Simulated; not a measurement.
# Lattice vibrations of EuS along high-symmetry lines

EuS (space group Fm3̄m, No. 225), a = 5.997 Å. The plot shows phonons computed with PBE+U from force constants that density-functional perturbation theory gave on 4 × 4 × 4 wavevectors, at the computed lattice constants. Acoustic and optical branches have colours of their own.

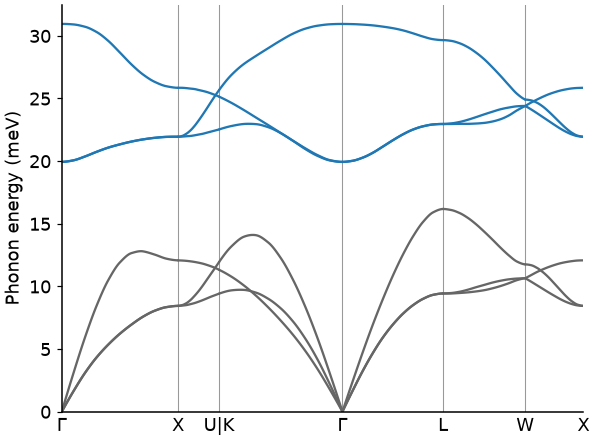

With two atoms in the primitive cell there are six branches, three of them acoustic. The highest frequency on these lines is 30.9 meV, at Γ. A gap from 16.2 to 19.9 meV parts the acoustic from the optical branches on these lines. Along Γ–X, for example, the two lowest branches coincide: they are the transverse acoustic pair, which reaches 8.4 meV at X. The slopes of the acoustic branches next to Γ give speeds of sound towards X of 2.4 km/s for the two transverse waves and 4.4 km/s for the longitudinal one. The LO–TO splitting is included. It puts the highest mode at Γ, approached from X, at 30.9 meV; without it all modes there would lie at 19.9 meV or below.

The run is spin-polarised and ferromagnetic; other magnetic orders weren't compared here.

The run (DFPT phonons, PBE+U, spin-polarised, EuS, 2 atoms, k-mesh 12×12×12, cutoff 420 eV, q-mesh 4×4×4) took 55 min on 4 threads of AMD EPYC (Zen 3), shared host.
